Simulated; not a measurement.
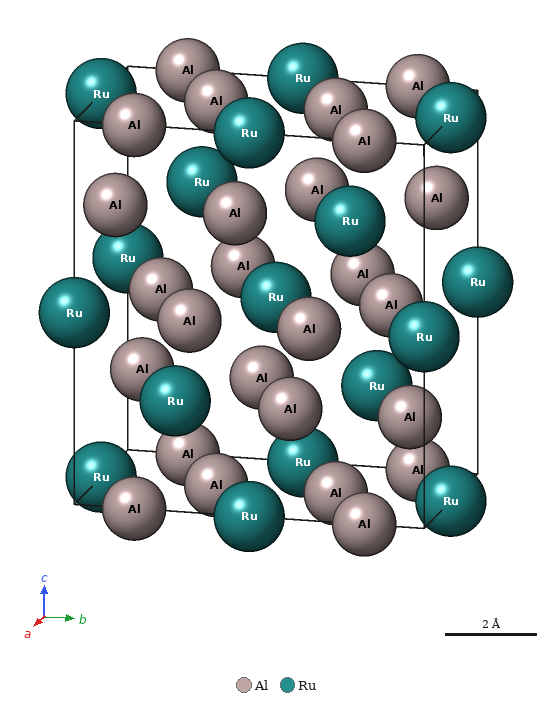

**Figure 1.** The starting structure (spheres-only view of the cell 4 times as large as that of the calculation, set on its symmetry axes, seen slightly off an axis). An atom can appear more than once, as a periodic image.

**Al₂Ru: geometry relaxation**

The run: geometry relaxation of Al₂Ru (Fddd, 6 atoms in the cell). Method and program: DFT r2SCAN, scalar-relativistic, plane waves, PAW, no spin polarisation.

The structure derives from a Materials Project entry. It belongs to a series of runs on one base structure; here: relaxed kmesh: [10, 10, 10] Gamma-centred.

Log
```
Engine: dft, x86_64-unknown-linux-gnu
Pseudopotentials: kind: paw
Pseudopotential: Al, paw, valence charge 3, recommended cutoff 500 eV (meta_gga), Al.paw
Pseudopotential: Ru, paw, valence charge 16, recommended cutoff 500 eV (meta_gga), Ru.paw
Functional definition: r2SCAN
  parameter k0 = 0.174
  parameter k1 = 0.065
  parameter a1 = 4.9479
  exchange = r2scan_x(k0 = k0, k1 = k1, a1 = a1)
  correlation = r2scan_c
Crystal: 6 atoms, lattice volume = 82.438 Å³
Basis set: ecut = 500 eV, 2075 PW (Γ), exchange–correlation on 180×160×144 points (64 copies of the dense FFT grid, shifted against one another)
Bands: 28, of which v1, the nominal top of the filled ones, is band 22 counted from 1 (21 counted from 0)
Symmetry: 8 space group operations
Space group: Fddd (ITA 70), of the structure as read, at distance tolerance 4.4e-5 Å
k-points: 171 of 1000
Non-local potential: Al, projectors of the file, l = 0: 2, l = 1: 2, l = 2: 1
Non-local potential: Ru, projectors of the file, l = 0: 3, l = 1: 2, l = 2: 2, l = 3: 1
PAW form: soft (Blöchl's): semilocal exchange-correlation on the pseudo side does not see the compensation charge
PAW frozen core: Al, regenerated for the run's functional (the file was generated under x = pbe(κ = 0.804, μ = 0.2195149727645171), c = pbe(β = 0.06672455060314922))
PAW frozen core: Ru, regenerated for the run's functional (the file was generated under x = pbe(κ = 0.804, μ = 0.2195149727645171), c = pbe(β = 0.06672455060314922))
PAW one-centre angular grid: Al, 302 points (default); XC on 160 Gauss nodes
PAW one-centre angular grid: Ru, 590 points (default); XC on 160 Gauss nodes
Initial density: superposition of atomic densities (neutral atoms: chi_scale 0, normalization atom), corrected by the library's trained network
Initial wavefunctions: pseudopotential atomic-orbital guess
Functional: x = r2scan, c = r2scan; τ floored in thin density (d = 2e-4 eV/Å³)
SCF iter   1: F=—  HF=-13947.618389 eV  |F-HF|=—  |Δ(HF+E_count)|=         —  Δρ=6.37e-3  dr2=2.72e-2  dr2_τ=5.20e-2  ethr=1.77e-3  ⟨swp⟩=7.3  Hψ=23391  notcnv=0
preconditioner: auto → none  [insulator: Δε(μ)=0.148 eV  Ē_g=6.944 eV  σ=0.010 eV  W_gap=1.00  n_scr=16 (ndim 8)  ℏωp=21.6 eV  f_vac=0.000  D(μ)=0.00/eV (n_scr^D=0)  ε∞_Penn≈10.7]
SCF iter   2: F=—  HF=-13947.670301 eV  |F-HF|=—  |Δ(HF+E_count)|=   5.19e-2  Δρ=4.59e-3  dr2=1.66e-2  dr2_τ=1.24e-3  ethr=6.18e-5  ⟨swp⟩=2.1  Hψ=9339  notcnv=0  defer=248
SCF iter   3: F=—  HF=-13947.674262 eV  |F-HF|=—  |Δ(HF+E_count)|=   3.96e-3  Δρ=5.05e-3  dr2=3.69e-2  dr2_τ=3.02e-3  ethr=3.78e-5  ⟨swp⟩=2.1  Hψ=8702  notcnv=0  defer=248
SCF iter   4: F=—  HF=-13947.668241 eV  |F-HF|=—  |Δ(HF+E_count)|=   6.02e-3  Δρ=5.27e-4  dr2=1.63e-4  dr2_τ=8.63e-6  ethr=3.78e-5  ⟨swp⟩=2.0  Hψ=7353  notcnv=0  defer=248
SCF iter   5: F=—  HF=-13947.668248 eV  |F-HF|=—  |Δ(HF+E_count)|=   6.94e-6  Δρ=2.17e-4  dr2=1.86e-5  dr2_τ=1.58e-6  ethr=3.71e-7  ⟨swp⟩=2.6  Hψ=8135  notcnv=0  defer=248
SCF iter   6: F=—  HF=-13947.668263 eV  |F-HF|=—  |Δ(HF+E_count)|=   1.46e-5  Δρ=3.17e-5  dr2=3.49e-7  dr2_τ=2.40e-8  ethr=4.23e-8  ⟨swp⟩=2.0  Hψ=6900  notcnv=0  defer=248
SCF iter   7: F=-13947.668263 eV  HF=-13947.668263 eV  |F-HF|=5.27e-9  |Δ(HF+E_count)|=   3.74e-7  Δρ=4.06e-6  dr2=4.92e-9  dr2_τ=9.75e-10  ethr=2.27e-10  ⟨swp⟩=8.5  Hψ=20438  notcnv=0
SCF 1 converged in 7 iterations: F = -13947.668263 eV  dr2 = 4.92e-9
  greatest PAW one-centre occupation: 0.997 electrons in one spin orbital (limit 2), on the Ru atom at site 5 (counted from 0), in its partial waves of l = 1
relax step   1: F+E_penalty+E_count = -13947.66826329 eV  Δ(F+E_penalty+E_count) = +0.000e0 eV  max|allowed force component| = 1.772e-3 eV/Å  Δτ_max = 0.0000 Å  P = +0.042 GPa  Ω = 82.438 Å³  (7 SCF iters, dr2 threshold 1.00e-7 eV, accepted)
Crystal: 6 atoms, lattice volume = 82.461 Å³
Initial density: handed on by an earlier stage of this run
Initial wavefunctions: those handed on with the density
iter 1 solved again at ethr=1.07e-8 eV; its pass at ethr=3.10e-3 eV (dr2=4.69e-6 eV) is discarded
SCF iter   1: F=—  HF=-13947.668257 eV  |F-HF|=—  |Δ(HF+E_count)|=         —  Δρ=5.97e-5  dr2=4.61e-6  dr2_τ=9.55e-6  ethr=1.07e-8  ⟨swp⟩=2.0  Hψ=24580  notcnv=0
preconditioner: auto → none  [insulator: Δε(μ)=0.175 eV  Ē_g=6.931 eV  σ=0.010 eV  W_gap=1.00  n_scr=16 (ndim 8)  ℏωp=21.6 eV  f_vac=0.000  D(μ)=0.00/eV (n_scr^D=0)  ε∞_Penn≈10.7]
SCF iter   2: F=—  HF=-13947.668267 eV  |F-HF|=—  |Δ(HF+E_count)|=   9.64e-6  Δρ=8.72e-5  dr2=1.02e-5  dr2_τ=9.39e-7  ethr=1.05e-8  ⟨swp⟩=2.0  Hψ=8332  notcnv=0
SCF iter   3: F=—  HF=-13947.668265 eV  |F-HF|=—  |Δ(HF+E_count)|=   1.68e-6  Δρ=1.32e-5  dr2=1.25e-7  dr2_τ=7.64e-9  ethr=1.05e-8  ⟨swp⟩=2.1  Hψ=6762  notcnv=0
SCF iter   4: F=-13947.668265 eV  HF=-13947.668265 eV  |F-HF|=4.00e-11  |Δ(HF+E_count)|=   4.52e-9  Δρ=4.18e-6  dr2=9.17e-9  dr2_τ=2.76e-9  ethr=6.03e-11  ⟨swp⟩=4.0  Hψ=16778  notcnv=0
SCF 2 converged in 4 iterations: F = -13947.668265 eV  dr2 = 9.17e-9
relax step   2: F+E_penalty+E_count = -13947.66826488 eV  Δ(F+E_penalty+E_count) = -1.584e-6 eV  max|allowed force component| = 2.433e-3 eV/Å  Δτ_max = 0.0001 Å  P = -0.012 GPa  Ω = 82.461 Å³  energy of the carried Pulay correction = -6.388e-6 eV  (4 SCF iters, dr2 threshold 2.66e-8 eV, accepted)
Initial wavefunctions: pseudopotential atomic-orbital guess (no wavefunctions were taken with the density)
iter 1 solved again at ethr=1.29e-7 eV; its pass at ethr=3.10e-3 eV (dr2=5.66e-5 eV) is discarded
SCF iter   1: F=—  HF=-13947.668270 eV  |F-HF|=—  |Δ(HF+E_count)|=         —  Δρ=4.18e-6  dr2=9.17e-9  dr2_τ=1.71e-9  ethr=1.29e-7  ⟨swp⟩=3.0  Hψ=36173  notcnv=0
eigensolver tolerance schedule: the retry pair's looser diagonalisation over-reported the residual by 6172.80 of it (diagonalisation noise at 0.34 of the residual, at the tolerance the schedule requests for it); recorded, not acted on — ethr = c·dr2/N_el stays at c = 1.0e-1
preconditioner: auto → none  [insulator: Δε(μ)=0.176 eV  Ē_g=6.931 eV  σ=0.010 eV  W_gap=1.00  n_scr=16 (ndim 8)  ℏωp=21.6 eV  f_vac=0.000  D(μ)=0.00/eV (n_scr^D=0)  ε∞_Penn≈10.7]
SCF iter   2: F=—  HF=-13947.668270 eV  |F-HF|=—  |Δ(HF+E_count)|=   2.73e-7  Δρ=2.87e-6  dr2=7.65e-9  dr2_τ=4.78e-10  ethr=2.08e-11  ⟨swp⟩=2.6  Hψ=9026  notcnv=0
SCF iter   3: F=—  HF=-13947.668270 eV  |F-HF|=—  |Δ(HF+E_count)|=   1.45e-9  Δρ=3.13e-6  dr2=1.25e-8  dr2_τ=1.10e-9  ethr=1.74e-11  ⟨swp⟩=2.2  Hψ=7451  notcnv=0
SCF iter   4: F=-13947.668270 eV  HF=-13947.668270 eV  |F-HF|=7.28e-12  |Δ(HF+E_count)|=   1.79e-9  Δρ=1.38e-7  dr2=7.76e-12  dr2_τ=3.78e-12  ethr=1.00e-12  ⟨swp⟩=4.0  Hψ=20478  notcnv=0
SCF 3 converged in 4 iterations: F = -13947.668270 eV  dr2 = 7.76e-12
relax step   3: F+E_penalty+E_count = -13947.66827016 eV  Δ(F+E_penalty+E_count) = -5.286e-6 eV  max|allowed force component| = 2.448e-3 eV/Å  Δτ_max = 0.0000 Å  P = -0.012 GPa  Ω = 82.461 Å³  stress off target by 3.11e-2 GPa  SCF on the basis re-selected at this cell (its energy is not comparable with the rows above)  (4 SCF iters)
```

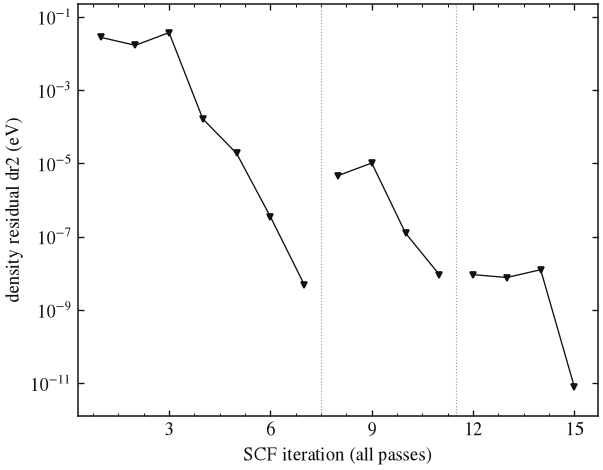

**Figure 2.** Convergence of the self-consistent field: density residual dr2 against the SCF iteration. The dotted lines part the SCF passes of the relaxation: geometry steps, rejected trials and re-solves on a re-selected basis. The passes take 7, 4 and 4 iterations.

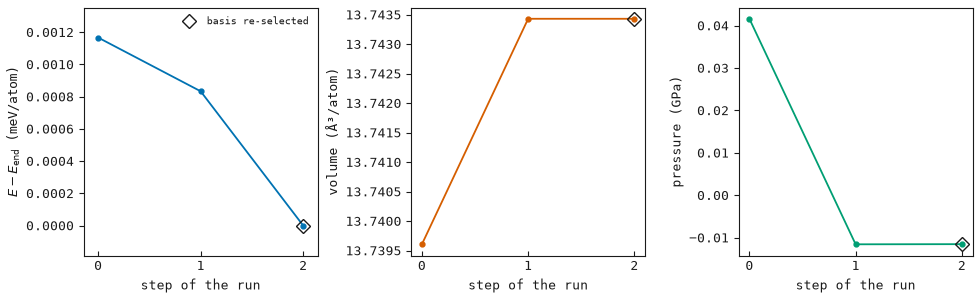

**Figure 3.** Progress of the relaxation, step by step (the first geometry is step 0 here and step 1 in the log). The atoms keep their places relative to the cell (all moves are under 0.005 Å). Over 1 geometry step the energy falls by next to nothing (0.0 meV per atom). Largest force component: 0.0018 eV/Å at the start, 0.0024 eV/Å at the end. The pressure goes from 0.04 to −0.01 GPa. A last SCF at the same geometry on a re-selected plane-wave basis shifts the energy by next to nothing (0.0 meV per atom).

```
basis re-selected at this cell: Δ(F+E_penalty+E_count) = -5.286e-6 eV, ΔP = +0.000 GPa vs the last step (what re-selecting the basis moved, of the pressure what is left beyond the Pulay correction that the steps carried, after the strain that the cell walked since its last selection, with what the two solves' SCF thresholds leave and, on support functions, any second-order correction that the steps lacked; it is no measure of the basis error at this ecutwfc). This SCF's stress stands 3.11e-2 GPa from its target on what of the cell is left free (relax.cell.stress_tol is 5.00e-2 GPa) and its largest allowed force component is 2.45e-3 eV/Å (relax.f_tol is 1.00e-2 eV/Å): within both
SCF converged after 4 iterations
Free energy (F): -13947.668270 eV
Harris-Foulkes:  -13947.668270 eV  (|F-HF|=7.28e-12)
Internal energy: -13947.668270 eV  (E = F + TS)
E sigma→0 (E₀):  -13947.668270 eV
Fermi energy:    14.194283 eV
--- Per-component energies (eV) ---
  E_band       = -321.150699
  E_kinetic    = 1133.850424
  E_local      = -4203.051593  (includes V_loc(G=0)·N_el)
  E_nonlocal   = 725.806717
  E_hartree    = 1559.515884
  E_xc         = -521.091473
  E_vxc        = -667.459926  (∫ρ·V_xc dr)
  E_paw        = -8852.369851  (= ΣΔE_a)
  E_vpaw       = -472.967719  (= ΣTr[D̂ρ^β])
  E_aug_tail   = 0.000178  (compensation charges beyond the density's cutoff)
  E_vtau       = 43.639464  (kinetic-family band-sum trace: ∫τ·v_τ [+ j·A + Jᵃ·Aᵃ] dr)
  E_ewald      = -3789.466213
  E_core_change = -0.862343  (= ΣΔE_core)
  E_smearing   = -0.000000  (= −TS)
  E_closure    = -0.000000  (closes the sum)
  Σ components = -13947.668270   (vs F -13947.668270, Δ=0.00e0)
--- Forces (eV/Å), atoms counted from 1 ---
  atom   1  Al     0.00000000    -0.00244788     0.00000000
  atom   2  Al     0.00000000     0.00244788     0.00000000
  atom   3  Al     0.00000000     0.00244788     0.00000000
  atom   4  Al     0.00000000    -0.00244788     0.00000000
  atom   5  Ru     0.00000000     0.00000000     0.00000000
  atom   6  Ru    -0.00000000     0.00000000     0.00000000
  max |Σ_I F_I| component: 0.00e0 eV/Å
--- Stress (GPa, compression-positive) ---
       -0.031079       0.000000       0.000000
        0.000000      -0.001228       0.000000
        0.000000       0.000000      -0.002292
  P = ⅓ Tr σ = -0.0115 GPa (-0.115 kbar)
--- Band table (eV; the first three rows and the last of 171) ---
  k-point 0: bands = ["-60.6292", "-60.6149", "-29.9945", "-29.9112", "-29.9009", "-29.8473", "-29.8379", "-29.8353", "2.4653", "7.5890", "9.1719", "9.1816", "9.7259", "10.3593", "10.5013", "10.6028", "10.6764", "10.9829", "12.0001", "12.7587", "12.8847", "14.1067", "15.9578", "16.4735", "16.6251", "16.8297", "17.0217", "17.7602"]
  k-point 1: bands = ["-60.6289", "-60.6152", "-29.9934", "-29.9153", "-29.8981", "-29.8485", "-29.8372", "-29.8352", "2.5904", "7.5903", "8.7598", "9.2686", "9.4723", "10.4912", "10.5925", "10.7246", "10.8581", "11.0586", "11.9105", "12.6962", "12.8575", "13.5771", "15.8132", "16.0400", "16.5420", "16.7788", "17.0215", "18.0839"]
  k-point 2: bands = ["-60.6281", "-60.6159", "-29.9904", "-29.9226", "-29.8944", "-29.8507", "-29.8371", "-29.8341", "2.9603", "7.5402", "8.1532", "9.0146", "9.4775", "10.3879", "10.5151", "10.8767", "11.0769", "11.5811", "11.8299", "12.4423", "12.6740", "12.8980", "15.1120", "15.8704", "16.4474", "16.5605", "17.5579", "18.3680"]
  k-point 170: bands = ["-60.6220", "-60.6220", "-29.9494", "-29.9494", "-29.8903", "-29.8903", "-29.8258", "-29.8258", "4.5024", "4.5024", "8.6352", "8.6352", "10.1377", "10.1377", "10.4940", "10.4940", "11.7084", "11.7084", "12.4493", "12.4493", "12.7317", "12.7317", "16.4647", "16.4647", "16.7877", "16.7877", "17.9430", "17.9430"]
--- Relaxed structure (2 steps of the walk, 2 accepted, 1 SCFs on fresh bases) ---
  F+E_penalty+E_count = -13947.66827016 eV   max|allowed force component| = 2.448e-3 eV/Å   (the final SCF, on the basis selected at the relaxed cell)
  cell:  # Å, volume = 82.4606 Å³
    - [0.0, 3.9895069988335816, 4.391454667349975]
    - [2.353361583184727, 0.0, 4.391454667349975]
    - [2.353361583184727, 3.9895069988335816, 0.0]
  atoms:
    - { symbol: Al, position: [0.07904595627994421, 0.42095404372005574, 0.07904595627994429] }
    - { symbol: Al, position: [0.42095404372005585, 0.07904595627994412, 0.42095404372005585] }
    - { symbol: Al, position: [0.17095404372005574, 0.8290459562799442, 0.1709540437200559] }
    - { symbol: Al, position: [0.8290459562799442, 0.17095404372005568, 0.8290459562799444] }
    - { symbol: Ru, position: [0.7500000000000001, 0.7499999999999999, 0.75] }
    - { symbol: Ru, position: [0.49999999999999994, 0.49999999999999994, 0.5] }
```

Trajectory as extended XYZ (Å, eV, eV/Å), 3 frames, from step=1 to step=3
```
6
Lattice="0.0000 3.9898 4.3915 2.3525 0.0000 4.3915 2.3525 3.9898 0.0000" Properties=species:S:1:pos:R:3:forces:R:3 step=1 energy=-13947.66826 pressure_GPa=0.04
Al    1.1762    0.6309    2.1958    0.0000  -0.0018   0.0000
Al    1.1762    3.3590    2.1958    0.0000   0.0018   0.0000
Al    2.3525    1.3640    4.3915    0.0000   0.0018   0.0000
Al    2.3525    6.6156    4.3915    0.0000  -0.0018   0.0000
Ru    3.5287    5.9848    6.5873    0.0000   0.0000   0.0000
Ru    2.3525    3.9898    4.3915    0.0000   0.0000   0.0000
6
Lattice="0.0000 3.9895 4.3915 2.3534 0.0000 4.3915 2.3534 3.9895 0.0000" Properties=species:S:1:pos:R:3:forces:R:3 step=2 energy=-13947.66827 pressure_GPa=-0.01
Al    1.1767    0.6307    2.1957    0.0000  -0.0024   0.0000
Al    1.1767    3.3588    2.1957    0.0000   0.0024   0.0000
Al    2.3534    1.3640    4.3915    0.0000   0.0024   0.0000
Al    2.3534    6.6150    4.3915    0.0000  -0.0024   0.0000
Ru    3.5300    5.9843    6.5872    0.0000   0.0000   0.0000
Ru    2.3534    3.9895    4.3915    0.0000   0.0000   0.0000
6
Lattice="0.0000 3.9895 4.3915 2.3534 0.0000 4.3915 2.3534 3.9895 0.0000" Properties=species:S:1:pos:R:3:forces:R:3 step=3 energy=-13947.66827 pressure_GPa=-0.01
Al    1.1767    0.6307    2.1957    0.0000  -0.0024   0.0000
Al    1.1767    3.3588    2.1957    0.0000   0.0024   0.0000
Al    2.3534    1.3640    4.3915    0.0000   0.0024   0.0000
Al    2.3534    6.6150    4.3915    0.0000  -0.0024   0.0000
Ru    3.5300    5.9843    6.5872    0.0000   0.0000   0.0000
Ru    2.3534    3.9895    4.3915    0.0000   0.0000   0.0000
```

The run was set up as follows.

Input file
```yaml
crystal:
  lattice:
    - [0.0, 3.9898374997, 4.3915250777]
    - [2.3524746913, 0.0, 4.3915250777]
    - [2.3524746913, 3.9898374997, 0.0]
  atoms:
    - { symbol: Al, position: [0.07906103, 0.42093897, 0.07906103] }
    - { symbol: Al, position: [0.42093897, 0.07906103, 0.42093897] }
    - { symbol: Al, position: [0.17093897, 0.82906103, 0.17093897] }
    - { symbol: Al, position: [0.82906103, 0.17093897, 0.82906103] }
    - { symbol: Ru, position: [0.75, 0.75, 0.75] }
    - { symbol: Ru, position: [0.5, 0.5, 0.5] }
basis:
  ecutwfc: 500
kpoints:
  mp_grid: { grid: [10, 10, 10] }
hamiltonian:
  xc: r2scan
scf:
  occupations: { method: gaussian, width: 0.01 }
output:
  forces: true
  stress: true
  eigenvalues: true
relax:
  adjacent_minimum: "off"
  f_tol: 0.01
  max_steps: 60
  cell: { stress_tol: 0.05 }
```

Command:
```bash
dft run input.yaml --threads 1 --pin off --max-ram 2560MiB --backend cpu --events-out ev --progress --plain --runs-dir out
```

Summary

```json
{"quantity": "outcome", "value": "converged"}
{"quantity": "space group (tolerance 0.01 Å)", "value": "Fddd (70)"}
{"quantity": "electrons treated", "value": "44"}
{"quantity": "free energy", "value": "−13947.6683 eV"}
{"quantity": "Fermi energy", "value": "14.194 eV"}
{"quantity": "gap on the k-point mesh", "value": "0.18 eV"}
{"quantity": "pressure", "value": "−0.01 GPa"}
{"quantity": "final volume", "value": "82.46 Å³"}
{"quantity": "largest force (length of the vector) at the end", "value": "0.002 eV/Å"}
{"quantity": "final cell", "value": "a = 5.933 Å, b = 4.982 Å, c = 4.632 Å, α = 76.11°, β = 54.61°, γ = 49.28°"}
{"quantity": "hardware", "value": "1 thread of Intel Xeon (Granite Rapids), 32 GiB of memory available, shared host"}
{"quantity": "wall time", "value": "66 s"}
{"quantity": "peak memory", "value": "0.99 GiB"}
```
